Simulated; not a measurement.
# CH2SeZn: single points with varied inputs

How do the results and run time of CH2SeZn respond when the settings are drawn wide?

Computed with an electronic-structure code, Gaussian basis. Level: the settings change from run to run.

## Step 1: The molecule

The geometry comes from an earlier relaxation with PBE0-D4 in a triple-zeta def2 set; it is a stationary point.

5 atoms, charge 0, spin multiplicity 1.

Atoms are counted from 1 here; the program's logs count them from 0.

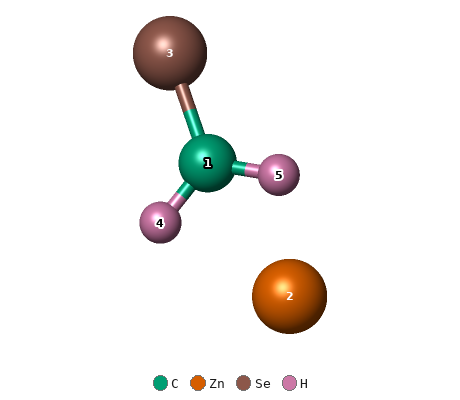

The geometry (carbon teal, zinc orange, selenium brown, hydrogen pink); atoms are numbered from 1 in the order of the file.

## Step 2: HSE06/def2-SVP

This run has D4 dispersion, high accuracy.

Input file in.yaml:

```yaml
crystal:
  periodic: [false, false, false]
  atoms:
    - {symbol: C, position_ang: [-0.051441, -0.586775, -0.138096]}
    - {symbol: Zn, position_ang: [0.722588, 2.351214, 0.883282]}
    - {symbol: Se, position_ang: [-1.426464, -0.660753, -1.212016]}
    - {symbol: H, position_ang: [0.963849, -0.484230, -0.513121]}
    - {symbol: H, position_ang: [-0.158632, -0.693157, 0.938551]}
basis:
  gaussian: {orbitals: def2-SVP}
hamiltonian: {xc: {name: HSE06}, dispersion: d4}
accuracy: high
output: {forces: true}
```

Launch:

```bash
$ dft run in.yaml --threads 2 --pin off --events-out ev --progress --plain --max-ram 4352MiB
```

Output:

```text
Functional definition: HSE06
  name "HSE06"
  cite "Heyd, Scuseria & Ernzerhof, J. Chem. Phys. 118, 8207 (2003) doi:10.1063/1.1564060"
  cite "Krukau, Vydrov, Izmaylov & Scuseria, J. Chem. Phys. 125, 224106 (2006) doi:10.1063/1.2404663"
  cite "Heyd & Scuseria, J. Chem. Phys. 120, 7274 (2004) doi:10.1063/1.1668634"
  cite "Ernzerhof & Perdew, J. Chem. Phys. 109, 3313 (1998) doi:10.1063/1.476928"
  cite "Perdew, Burke & Ernzerhof, Phys. Rev. Lett. 77, 3865 (1996) doi:10.1103/PhysRevLett.77.3865"
  parent pbe
  parameter a = 0.25
  parameter omega = 0.11/bohr
  # The whole range is PBE's own exchange, as in plane waves. The composition of these papers is wPBEh.
  exchange = pbe_x - a*pbe_x_sr(omega) + a*exact_x_sr(omega)
  correlation = pbe_c
1629 factors; integrals over basis functions are off by at most 1.5e-8 eV
91 factors; integrals over basis functions are off by at most 7.3e-10 eV
mean field evaluation 1: about -114797.2081 eV, gradient 5.0e1 eV
mean field evaluation 2: about -114767.4583 eV, gradient 9.7e1 eV
mean field evaluation 4: about -114805.1735 eV, gradient 1.5e1 eV
mean field evaluation 8: about -114805.9584 eV, gradient 8.0e-1 eV
mean field evaluation 16: about -114805.9602 eV, gradient 3.8e-4 eV
mean field -114805.96021092 eV, -4219.0412194764 hartree, gradient 8.4e-8 eV, S^2 0.000000; 0 other end points of the search recorded, 0 dependent functions left out
the calculation of the forces begins
reference -114805.96021424 eV, -4219.0412195986 hartree; 36, 36 occupied and 51, 51 virtual orbitals, 1629 factors
Total energy: -114806.05655929 eV, -4219.0447602140 hartree
Atom 0 at    -0.051441    -0.586775    -0.138096 Å, force    -0.271405     0.089373    -0.197159 eV/Å
Atom 1 at     0.722588     2.351214     0.883282 Å, force    -0.011794    -0.065942    -0.018611 eV/Å
Atom 2 at    -1.426464    -0.660753    -1.212016 Å, force    -0.090461    -0.018049    -0.072427 eV/Å
Atom 3 at     0.963849    -0.484230    -0.513121 Å, force     0.385129     0.034211    -0.112225 eV/Å
Atom 4 at    -0.158632    -0.693157     0.938551 Å, force    -0.011469    -0.039593     0.400422 eV/Å
Dipole moment:     0.260806     0.089367     0.214532 e Å
```

It took 6.5 s on 2 threads of Arm Neoverse V2, shared host; peak memory 0.35 GiB.

Largest force 0.403 eV/Å, dipole 1.68 D.

## Step 3: PBE/def2-SVP

Set apart from the defaults: charge +1, multiplicity 2, a grid of angular degree 47, a point charge of 1.00 e beside it.

in.yaml, as its differences from that of step 2:

```diff
@@ -9,5 +9,6 @@
 basis:
-  gaussian: {orbitals: def2-SVP}
-hamiltonian: {xc: {name: HSE06}, dispersion: d4}
-accuracy: high
+  gaussian: {orbitals: def2-SVP, final_grid: {core_spheres: 20, valence_spheres: 16, degree: 47}, point_charges: [{charge: 1.00, position_ang: [3.920, -0.403, -0.795]}]}
+total_charge: 1
+magnetization: {spin_polarized: true, initial_magnetization: 1}
+hamiltonian: {xc: {name: PBE}}
 output: {forces: true}
```

Launched as before.

Output:

```text
Functional definition: PBE
  name "PBE"
  cite "Perdew, Burke & Ernzerhof, Phys. Rev. Lett. 77, 3865 (1996) doi:10.1103/PhysRevLett.77.3865"
  parent pbe
  parameter kappa = 0.804
  parameter beta = 0.06672455060314922
  exchange = pbe_x(kappa = kappa, mu = beta*pi^2/3)
  correlation = pbe_c(beta = beta)
978 factors; their error is unknown
mean field evaluation 1: about -114714.7413 eV, gradient 9.6e1 eV
mean field evaluation 2: about -114279.9472 eV, gradient 1.6e2 eV
mean field evaluation 4: about -114743.8632 eV, gradient 6.2e1 eV
mean field evaluation 8: about -114787.9116 eV, gradient 1.6e1 eV
mean field evaluation 16: about -114792.2742 eV, gradient 3.0e-1 eV
mean field evaluation 32: about -114791.9985 eV, gradient 3.3e0 eV
mean field -114792.15661181 eV, -4218.5339465656 hartree, gradient 2.0e-5 eV, S^2 0.757629; 6 other end points of the search recorded, 0 dependent functions left out
the calculation of the forces begins
reference -114792.15665371 eV, -4218.5339481054 hartree; 36, 35 occupied and 51, 52 virtual orbitals, 978 factors
Total energy: -114792.15665371 eV, -4218.5339481054 hartree
Atom 0 at    -0.051441    -0.586775    -0.138096 Å, force    -0.404240     0.346271     0.222071 eV/Å
Atom 1 at     0.722588     2.351214     0.883282 Å, force    -0.136554     0.067160     0.033644 eV/Å
Atom 2 at    -1.426464    -0.660753    -1.212016 Å, force    -0.514768    -0.129945    -0.414067 eV/Å
Atom 3 at     0.963849    -0.484230    -0.513121 Å, force     0.669904     0.091329    -0.349425 eV/Å
Atom 4 at    -0.158632    -0.693157     0.938551 Å, force    -0.107998    -0.238551     0.621699 eV/Å
Dipole moment:    -0.033826     0.228490     0.272238 e Å
```

Run time: 9 s. Hardware: 2 threads of Arm Neoverse V2, shared host; peak memory 0.35 GiB.

Largest force 0.761 eV/Å, ⟨S²⟩ 0.758.

## Step 4: RPA/def2-mTZVP

Set apart from the defaults: finite nuclei, the search for lower states set to full.

Input file in.yaml:

```yaml
crystal:
  periodic: [false, false, false]
  atoms:
    - {symbol: C, position_ang: [-0.051441, -0.586775, -0.138096]}
    - {symbol: Zn, position_ang: [0.722588, 2.351214, 0.883282]}
    - {symbol: Se, position_ang: [-1.426464, -0.660753, -1.212016]}
    - {symbol: H, position_ang: [0.963849, -0.484230, -0.513121]}
    - {symbol: H, position_ang: [-0.158632, -0.693157, 0.938551]}
basis:
  gaussian: {orbitals: def2-mTZVP, nuclear_model: gaussian}
hamiltonian: {xc: {name: PBE0}}
correlation: {method: rpa}
scf: {lower_state_search: full}
```

The command is unchanged.

Output:

```text
Functional definition: PBE0
  name "PBE0"
  cite "Adamo & Barone, J. Chem. Phys. 110, 6158 (1999) doi:10.1063/1.478522"
  cite "Perdew, Burke & Ernzerhof, Phys. Rev. Lett. 77, 3865 (1996) doi:10.1103/PhysRevLett.77.3865"
  parent pbe
  parameter a = 0.25
  parameter kappa = 0.804
  parameter beta = 0.06672455060314922
  exchange = (1 - a)*pbe_x(kappa = kappa, mu = beta*pi^2/3) + a*exact_x
  correlation = pbe_c(beta = beta)
936 factors; integrals over basis functions are off by at most 1.2e-3 eV
mean field evaluation 1: about -114812.6381 eV, gradient 5.4e1 eV
mean field evaluation 2: about -114812.6832 eV, gradient 5.4e1 eV
mean field evaluation 4: about -114820.8600 eV, gradient 1.3e1 eV
mean field evaluation 8: about -114821.4463 eV, gradient 1.4e-1 eV
mean field evaluation 16: about -114821.4502 eV, gradient 1.0e-4 eV
mean field evaluation 32: about -114821.4501 eV, gradient 4.3e-2 eV
mean field -114821.45015149 eV, -4219.6104642931 hartree, gradient 4.1e-6 eV, S^2 0.000000; 2 other end points of the search recorded, 0 dependent functions left out
15 core orbitals not correlated: weight in the atoms' cores, before any rotation towards them, 1.000 or more for the frozen orbitals, at most 0.000 for the correlated occupied ones
reference -114739.20869826 eV, -4216.5881466320 hartree; 21, 21 occupied and 58, 58 virtual orbitals, 936 factors
Total energy: -114767.22068785 eV, -4217.6175682621 hartree
```

Wall time 4 s (2 threads of Arm Neoverse V2, shared host); peak memory 0.35 GiB.

## Step 5: wB97M-V/6-31G

Options: relativity set to scalar.

in.yaml, as its differences from that of step 4:

```diff
@@ -9,5 +9,3 @@
 basis:
-  gaussian: {orbitals: def2-mTZVP, nuclear_model: gaussian}
-hamiltonian: {xc: {name: PBE0}}
-correlation: {method: rpa}
-scf: {lower_state_search: full}
+  gaussian: {orbitals: 6-31G}
+hamiltonian: {xc: {name: wB97M-V}, pseudopotentials: {relativity: scalar}}
```

The command is unchanged.

Output:

```text
Functional definition: wB97M-V
  name "wB97M-V"
  cite "Mardirossian & Head-Gordon, J. Chem. Phys. 144, 214110 (2016) doi:10.1063/1.4952647"
  cite "Becke, J. Chem. Phys. 107, 8554 (1997) doi:10.1063/1.475007"
  cite "Vydrov & Van Voorhis, J. Chem. Phys. 133, 244103 (2010) doi:10.1063/1.3521275"
  # Of w^i u^j: cxij and so on, Table III.
  parameter omega = 0.3/bohr
  parameter cx = 0.15
  parameter cx01 = 1.007
  parameter cx10 = 0.259
  parameter css00 = 0.443
  parameter css04 = -1.437
  parameter css10 = -4.535
  parameter css20 = -3.390
  parameter css43 = 4.278
  parameter cos00 = 1.000
  parameter cos10 = 1.358
  parameter cos20 = 2.924
  parameter cos21 = -8.812
  parameter cos60 = -1.390
  parameter cos61 = 9.142
  parameter b = 6.0
  parameter c = 0.01
  gx(w, u) = 1 - cx + cx01*u + cx10*w
  gss(w, u) = css00 + css04*u^4 + css10*w + css20*w^2 + css43*w^4*u^3
  gos(w, u) = cos00 + cos10*w + (cos20 + cos21*u)*w^2 + (cos60 + cos61*u)*w^6
  exchange = spin_sum(e_x_unif_sr(omega)*gx(b97_w, b97_u_x)) + cx*exact_x_sr(omega) + exact_x_lr(omega)
  correlation = spin_sum(e_c_pw_mod_same_spin*gss(b97_w, b97_u_same))
      + integral(e_c_pw_mod_opposite_spin*gos(b97_w_opposite, b97_u_opposite)) + vv10(b, c)
732 factors; integrals over basis functions are off by at most 8.0e-4 eV
171 factors; integrals over basis functions are off by at most 9.1e-5 eV
mean field evaluation 1: about -115778.2815 eV, gradient 1.3e1 eV
mean field evaluation 2: about -115778.5625 eV, gradient 8.6e0 eV
mean field evaluation 4: about -115778.6420 eV, gradient 5.8e-1 eV
mean field evaluation 8: about -115778.6606 eV, gradient 5.2e-2 eV
mean field evaluation 16: about -115778.6606 eV, gradient 7.4e-5 eV
mean field -115778.66058663 eV, -4254.7872989640 hartree, gradient 7.4e-5 eV, S^2 0.000000; 0 other end points of the search recorded, 0 dependent functions left out
reference -115778.66062925 eV, -4254.7873005302 hartree; 36, 36 occupied and 35, 35 virtual orbitals, 732 factors
Total energy: -115778.66062925 eV, -4254.7873005302 hartree
Relativity: scalar
```

Wall time 7 s (2 threads of Arm Neoverse V2, shared host); peak memory 0.35 GiB.

## Step 6: PBE-QIDH/6-31G

This run has unrestricted orbitals, atoms shaken by 0.15 Å.

Input file in.yaml:

```yaml
crystal:
  periodic: [false, false, false]
  atoms:
    - {symbol: C, position_ang: [0.055736, -0.625060, -0.186694]}
    - {symbol: Zn, position_ang: [0.538792, 2.460809, 0.852654]}
    - {symbol: Se, position_ang: [-1.326068, -0.709297, -1.290187]}
    - {symbol: H, position_ang: [0.858368, -0.315599, -0.615856]}
    - {symbol: H, position_ang: [-0.339852, -0.567128, 0.940081]}
basis:
  gaussian: {orbitals: 6-31G}
magnetization: {spin_polarized: true, initial_magnetization: 0}
hamiltonian: {xc: {name: PBE-QIDH}}
output: {forces: true}
```

The command is unchanged.

Output:

```text
Functional definition: PBE-QIDH
  name "PBE-QIDH"
  cite "Brémond, Sancho-García, Pérez-Jiménez & Adamo, J. Chem. Phys. 141, 031101 (2014) doi:10.1063/1.4890314"
  cite "Perdew, Burke & Ernzerhof, Phys. Rev. Lett. 77, 3865 (1996) doi:10.1103/PhysRevLett.77.3865"
  parameter a = 3^(-1/3)
  parameter c = 1/3
  exchange = (1 - a)*pbe_x + a*exact_x
  correlation = (1 - c)*pbe_c + c*(mp2_os + mp2_ss)
729 factors; integrals over basis functions are off by at most 9.1e-4 eV
mean field evaluation 1: about -114776.1744 eV, gradient 7.1e0 eV
mean field evaluation 2: about -114776.2339 eV, gradient 7.1e0 eV
mean field evaluation 4: about -114776.6284 eV, gradient 1.1e0 eV
mean field evaluation 8: about -114776.6331 eV, gradient 3.8e-2 eV
mean field evaluation 16: about -114776.6331 eV, gradient 2.9e-4 eV
mean field evaluation 32: about -114776.6862 eV, gradient 3.4e-4 eV
mean field -114776.68617860 eV, -4217.9654186313 hartree, gradient 1.4e-6 eV, S^2 0.279223; 6 other end points of the search recorded, 0 dependent functions left out
15 core orbitals not correlated: weight in the atoms' cores, before any rotation towards them, 1.000 or more for the frozen orbitals, at most 0.000 for the correlated occupied ones
reference -114776.68618947 eV, -4217.9654190310 hartree; 21, 21 occupied and 35, 35 virtual orbitals, 729 factors
second order -16.31208584 eV of doubles, -0.00000000 eV of singles
the calculation of the forces begins
Total energy: -114782.12355142 eV, -4218.1652383970 hartree
Atom 0 at     0.055736    -0.625060    -0.186694 Å, force    -8.521336    -0.349620     4.439024 eV/Å
Atom 1 at     0.538792     2.460809     0.852654 Å, force     0.021505     0.035324     0.018169 eV/Å
Atom 2 at    -1.326068    -0.709297    -1.290187 Å, force    -0.119966    -0.562003    -0.312168 eV/Å
Atom 3 at     0.858368    -0.315599    -0.615856 Å, force     6.242430     1.417936    -1.606864 eV/Å
Atom 4 at    -0.339852    -0.567128     0.940081 Å, force     2.377367    -0.541636    -2.538161 eV/Å
Dipole moment:     0.253727     0.119918     0.246944 e Å
```

It took 13 s on 2 threads of Arm Neoverse V2, shared host; peak memory 0.35 GiB.

Largest force 9.615 eV/Å, dipole 1.80 D, ⟨S²⟩ 0.279. The spin excess of 0.28 shows a contaminated determinant.

(Part 1 of 2 ends here.)
